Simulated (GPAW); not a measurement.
# Collinear magnetic orders of BaFeO3 with GPAW

Aim: find out whether BaFeO3 carries moments, and which collinear order costs least.

Program: GPAW 26.7.0. Level of theory: PBE with U = 4.5 eV on Fe d; plane waves with GPAW's PAW setups, scalar-relativistic. Results are calculated unless marked as measured.

## 1. Set-up

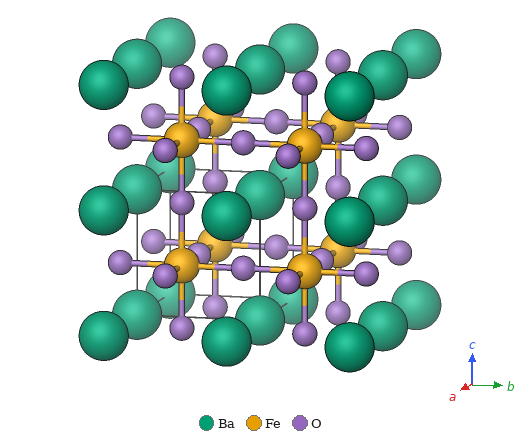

The starting structure, seen slightly off an axis (barium teal, iron orange, oxygen purple). 2×2×2 cells are drawn. Some periodic images of atoms are drawn too.

Coordinates:

```
Ba Fe O
1.0
     3.95157    0.00000    0.00000
     0.00000    3.95157    0.00000
     0.00000    0.00000    3.95157
Ba Fe O
1 1 3
Direct
  0.00000 0.00000 0.00000
  0.50000 0.50000 0.50000
  0.00000 0.50000 0.50000
  0.50000 0.00000 0.50000
  0.50000 0.50000 0.00000
```

The cell comes from a database of computed structures and need not be the stable phase.

## 2. Run 1 (ferro +)

Parallel moments need no larger cell; this start tests for a ferromagnetic state only. A Hubbard U of customary size acts on the open shell; it was not fitted to this crystal.

Contents of order1.py:

```python
import json
import numpy as np
from ase import Atoms
from ase.parallel import paropen, parprint
from gpaw import GPAW

atoms = Atoms(['Ba', 'Fe', 'O', 'O', 'O'],
    cell=[[3.95156667, 0.0, 0.0],
         [0.0, 3.95156667, 0.0],
         [0.0, 0.0, 3.95156667]],
    scaled_positions=[[0.0, 0.0, 0.0],
         [0.5, 0.5, 0.5],
         [0.0, 0.5, 0.5],
         [0.5, 0.0, 0.5],
         [0.5, 0.5, 0.0]],
    pbc=True,
    magmoms=[0.0, 4.0, 0.0, 0.0, 0.0])
atoms.calc = GPAW(mode={'name': 'pw', 'ecut': 700},
    xc='PBE',
    kpts={'size': (6, 6, 6), 'gamma': True},
    occupations={'name': 'fermi-dirac', 'width': 0.05},
    convergence={'density': 1e-05, 'energy': 1e-05},
    maxiter=200,
    setups={'Fe': ':d,4.5'},
    symmetry={'tolerance': 1e-4},
    txt='order1.txt')
e = atoms.get_potential_energy(force_consistent=True)
res = {'free_energy': e, 'energy_sigma0': atoms.get_potential_energy(), 'fermi_energy': atoms.calc.get_fermi_level()}
res['moments'] = atoms.get_magnetic_moments().tolist()
res['total'] = atoms.get_magnetic_moment()
parprint('site moments (muB):', np.round(res['moments'], 3))
parprint(f"total moment: {res['total']:.3f} muB")
parprint(f'free energy: {e:.6f} eV')
atoms.calc.write('order1.gpw')
with paropen('results.json', 'w') as f:
    json.dump(res, f)
```

The run is started by

```
OMP_NUM_THREADS=1 mpirun -n 4 gpaw python order1.py > order1.log
```

Numbers of over 12 decimals in the logs are rounded to 6 here.

Output:

```text
site moments (muB): [3.000e-03 3.922e+00 2.800e-02 2.800e-02 2.800e-02]
total moment: 4.117 muB
free energy: -33.973465 eV

--- order1.txt ---
Input parameters:
  mode=PW(ecut=700),
  convergence={'density': 1e-05, 'energy': 1e-05},
  kpts=MonkhorstPack(size=(6, 6, 6), gamma=True),
  maxiter=200,
  occupations=Occupations(name='fermi-dirac', width=0.05),
  setups={'Fe': ':d,4.5'},
  symmetry=Symmetry(tolerance=0.0001),
  xc=XC(name='PBE')

Diagonalizing LCAO Hamiltonian
Converting LCAO to pw mode
   .---------.
  /|         |
 * |         |
 |O|   Fe    |
 | |         |
 | .--O------.
 |/    O    /
 Ba--------*

Atoms  # Å, Bohr magnetons
|   | symbol |        x |        y |        z |    initial magnetic moments |
|---|--------|----------|----------|----------|-----------------------------|
| 0 |     Ba | 0.000000 | 0.000000 | 0.000000 | ( 0.0000,  0.0000,  0.0000) |
| 1 |     Fe | 1.975783 | 1.975783 | 1.975783 | ( 0.0000,  0.0000,  4.0000) |
| 2 |      O | 0.000000 | 1.975783 | 1.975783 | ( 0.0000,  0.0000,  0.0000) |
| 3 |      O | 1.975783 | 0.000000 | 1.975783 | ( 0.0000,  0.0000,  0.0000) |
| 4 |      O | 1.975783 | 1.975783 | 0.000000 | ( 0.0000,  0.0000,  0.0000) |

Unit cell  # Å
| periodic |        x |        y |        z |  lengths |    angles |
|----------|----------|----------|----------|----------|-----------|
|      yes | 3.951567 | 0.000000 | 0.000000 | 3.951567 | 90.000000 |
|      yes | 0.000000 | 3.951567 | 0.000000 | 3.951567 | 90.000000 |
|      yes | 0.000000 | 0.000000 | 3.951567 | 3.951567 | 90.000000 |

Number of symmetries: 48

BZ-sampling:
  Number of BZ points: 216
  Number of IBZ points: 20

  Monkhorst-Pack size: [6, 6, 6]
  Monkhorst-Pack shift: [0.083333, 0.083333, 0.083333]

K-points  # in reciprocal-cell coordinates
|     |                                coordinates |     weight |
|-----|--------------------------------------------|------------|
|   0 | (  0.00000000,   0.00000000,   0.00000000) | 0.00462963 |
|   1 | (  0.16666667,   0.00000000,   0.00000000) | 0.02777778 |
|   2 | (  0.16666667,   0.16666667,   0.00000000) | 0.05555556 |
|   3 | (  0.16666667,   0.16666667,   0.16666667) | 0.03703704 |
|   4 | (  0.33333333,   0.00000000,   0.00000000) | 0.02777778 |
|   5 | (  0.33333333,   0.16666667,   0.00000000) | 0.11111111 |
|   6 | (  0.33333333,   0.16666667,   0.16666667) | 0.11111111 |
|   7 | (  0.33333333,   0.33333333,   0.00000000) | 0.05555556 |
|   8 | (  0.33333333,   0.33333333,   0.16666667) | 0.11111111 |
|   9 | (  0.33333333,   0.33333333,   0.33333333) | 0.03703704 |
| ... |                                            |            |
|  19 | (  0.50000000,   0.50000000,   0.50000000) | 0.00462963 |

Plane wave coefficients: 2624
Cutoff: 700.0 eV

Spin-components: 2 (collinear spins)
Bands:           26
Projectors:      27
Spin-degeneracy: 1
Datatype:        complex128

Parallelization:
  kpt:    4
  domain: 1
  band:   1

Density:
  Valence electrons: 36.0
  Components: 2
  Grid points: [25 25 25]
  Charge: 0.0  # |e|

Potential:
  Grid points: [25 25 25]

species:
  Ba:
    name:    Barium
    Z:       56.0
    valence: 10
    core:    46
    charge:  0.0  # [|e|]
    compensation charges:
      type: gauss
      rc: 0.37  # [Å]
      lmax: 2
    cutoffs:
      filter: 2.06  # [Å]
      core: 2.33  # [Å]
    projectors
    | kind |    occ | energy [eV] | rcut [Å] |
    |------|--------|-------------|----------|
    |   5s |  2.000 |     -33.644 |    1.164 |
    |   6s |  2.000 |      -3.229 |    1.164 |
    |   5p |  6.000 |     -18.744 |    1.164 |
    |    p |        |       0.000 |    1.164 |
    |    d |        |       0.000 |    1.164 |
    |    d |        |      27.211 |    1.164 |

    Using partial waves for Ba as LCAO basis

  Fe:
    name:    Iron
    Z:       26.0
    valence: 8
    core:    18
    charge:  0.0  # [|e|]
    Hubbard: {U: 4.5,  # eV
              l: 2,
              scale: True}
    compensation charges:
      type: gauss
      rc: 0.33  # [Å]
      lmax: 2
    cutoffs:
      filter: 2.06  # [Å]
      core: 2.67  # [Å]
    projectors
    | kind |    occ | energy [eV] | rcut [Å] |
    |------|--------|-------------|----------|
    |   4s |  2.000 |      -5.291 |    1.164 |
    |   4p |  0.000 |      -1.326 |    1.058 |
    |   3d |  6.000 |      -7.505 |    1.058 |
    |    s |        |      21.920 |    1.164 |
    |    p |        |      25.885 |    1.058 |
    |    d |        |      19.706 |    1.058 |

    Using partial waves for Fe as LCAO basis

  O:
    name:    Oxygen
    Z:       8.0
    valence: 6
    core:    2
    charge:  0.0  # [|e|]
    compensation charges:
      type: gauss
      rc: 0.21  # [Å]
      lmax: 2
    cutoffs:
      filter: 1.17  # [Å]
      core: 0.83  # [Å]
    projectors
    | kind |    occ | energy [eV] | rcut [Å] |
    |------|--------|-------------|----------|
    |   2s |  2.000 |     -23.961 |    0.688 |
    |   2p |  4.000 |      -9.029 |    0.598 |
    |    s |        |       3.251 |    0.688 |
    |    p |        |      18.182 |    0.598 |
    |    d |        |       0.000 |    0.619 |

    Using partial waves for O as LCAO basis

Reference energy: -262019.854014  # eV

eigensolver:
  PPCG
  Converge bands: occupied
  niter=2

density mixing:
  MSR1-Mixer
  Pratt-step length: 0.05
  Maximum mixing coefficient: 0.75
  Old densities: 10
  SVD Regularization: 0.005
  Good broyden scale: 1.0
  Trust region scale: 1.0
  Backstep threshold: 4.0
  History deletion threshold: 6.0
  Fourier metric: weight=20.0, sigma=0.015

occupation numbers:
  Fermi-Dirac:
    width: 0.0500  # eV

poisson solver:
  ecut: 5600.0  # eV

xc functional:
  name: PBE with 2 nearest neighbor stencil

convergence criteria:
- Maximum integral of absolute [dens]ity change: 1e-05 electrons / valence electron
- Maximum [total energy] change in last 3 cyles: 1e-05 eV / valence electron
- Maximum integral of absolute [eigenst]ate change: 4e-08 eV^2 / valence electron
maximum number of iterations: 200

SCF iterations
|iter     |      energy | eigst |  dens |  magmom |
|---------|-------------|-------|-------|---------|
|iter:   1|       0s |  -38.441015 | +0.21 |       |  +4.0136|
|iter:   2|       1s |  -36.624378 | -1.56 | -0.80 |  +4.0129|
|iter:   3|       3s |  -34.030658 | -0.68 | -0.86 |  +4.0078|
|iter:   4|       4s |  -33.937816 | -2.06 | -1.26 |  +4.0321|
|iter:   5|       5s |  -33.951641 | -2.47 | -1.41 |  +4.0299|
|iter:   6|       6s |  -33.965255 | -3.27 | -1.78 |  +4.0592|
|iter:   7|       7s |  -33.965869 | -4.44 | -2.48 |  +4.0843|
|iter:   8|       9s |  -33.966019 | -5.06 | -2.91 |  +4.1014|
|iter:   9|      10s |  -33.965992c| -5.27 | -3.36 |  +4.1147|
|iter:  10|      11s |  -33.966000c| -6.47 | -3.61 |  +4.1168|
|iter:  11|      12s |  -33.966004c| -7.81c| -4.27 |  +4.1166|
|iter:  12|      13s |  -33.966005c| -7.73c| -4.69 |  +4.1168|
|iter:  13|      14s |  -33.966006c| -8.51c| -5.22c|  +4.1167|

Converged in 13 steps
Energy contributions relative to reference atoms: (reference = -262019.854014)

Energy contributions:
  Kinetic:          43.107635
  Coulomb:         -38.707249
  Zero:              0.670080
  External:          0.000000
  Xc:              -39.029012
  Entropy:          -0.014918
  Spinorbit:         0.000000
  ----------------------------
  Free energy:     -33.973465
  Extrapolated:    -33.966006

dipole moment: (-35.007160, -35.007160, -35.007160)  # |e|*Ang

Total magnetic moment: (0.000000, 0.000000, 4.116730)

Local magnetic moments
|        x |        y |        z |
|----------|----------|----------|
| 0.000000 | 0.000000 | 0.003014 |  # Ba   0
| 0.000000 | 0.000000 | 3.921784 |  # Fe   1
| 0.000000 | 0.000000 | 0.028154 |  # O    2
| 0.000000 | 0.000000 | 0.028154 |  # O    3
| 0.000000 | 0.000000 | 0.028154 |  # O    4

Fermi level: 7.698
Eigenvalues  # (at kpt = [0.000, 0.000, 0.000])
| band index |      eig [eV] | occ [0-1] |      eig [eV] | occ [0-1] |
|------------|---------------|-----------|---------------|-----------|
|          0 |       -16.818 |     1.000 |       -16.811 |     1.000 |
|        ... |               |           |               |           |
|         11 |         2.289 |     1.000 |         6.642 |     1.000 |
|         12 |         4.365 |     1.000 |         6.642 |     1.000 |
|         13 |         4.365 |     1.000 |         7.525 |     0.970 |
|         14 |         4.365 |     1.000 |         7.525 |     0.970 |
|         15 |         6.468 |     1.000 |         7.525 |     0.970 |
|         16 |         6.468 |     1.000 |         9.092 |     0.000 |
|         17 |         6.468 |     1.000 |         9.092 |     0.000 |
|         18 |         7.460 |     0.992 |         9.092 |     0.000 |
|         19 |         7.460 |     0.992 |         9.691 |     0.000 |
|         20 |         7.460 |     0.992 |         9.691 |     0.000 |
|         21 |        12.987 |     0.000 |        13.028 |     0.000 |
|         22 |        12.987 |     0.000 |        13.028 |     0.000 |
|         23 |        14.628 |     0.000 |        15.132 |     0.000 |
|         24 |        15.948 |     0.000 |        16.325 |     0.000 |
|         25 |        18.474 |     0.000 |        16.325 |     0.000 |

No gap
No difference between direct/indirect transitions
```

Run time: 20 s. Hardware: 4 MPI ranks of Intel Xeon Platinum 8259CL at 2.50GHz (Skylake/Cascade Lake), shared host; peak memory 0.84 GiB.

Spin moment in the augmentation sphere by atom:

```tsv
atom	spin moment in the augmentation sphere (μB)
Ba1	0.00
Fe2	3.92
O3	0.03
O4	0.03
O5	0.03
```

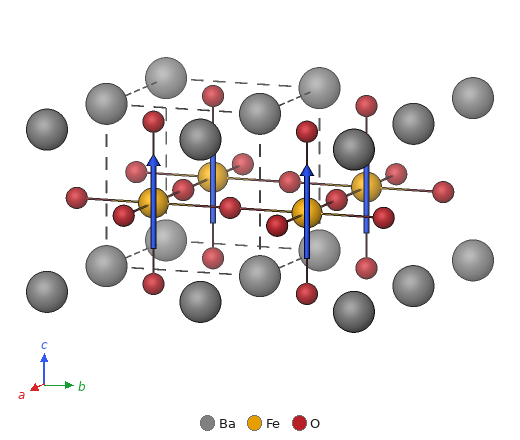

Spin moment in the augmentation sphere as arrows, the longest 3.92 μB. Up and down stand for the sign. Arrows give size and sign along the axis of quantisation, drawn up and down the page. 2×2×1 cells are drawn. Some periodic images of atoms are drawn too.

Numbers from this step:

| Quantity | Value |
| --- | --- |
| magnetization | 4.117 μB |
| final state | ferromagnetic |

After 13 cycles the largest moment stands at 3.92 μB.

(Part 1 of 2 ends here.)

[Logs and program files are shortened in this print: banners, set-up blocks, solver, clock and traceback lines can be left out without a mark of their own.]

[Logs are printed without paths, hosts, clocks, repeated set-up lines and the standing remarks that a program may print on its own settings, such as how far it seeks lower states.]

[Hosts, paths, dates, database ids (printed as entryN), source tags and the programs' standing remarks are cut or masked in the printed files.]

[Where a cell is said to come from a database of computed structures, the database is the Materials Project.]
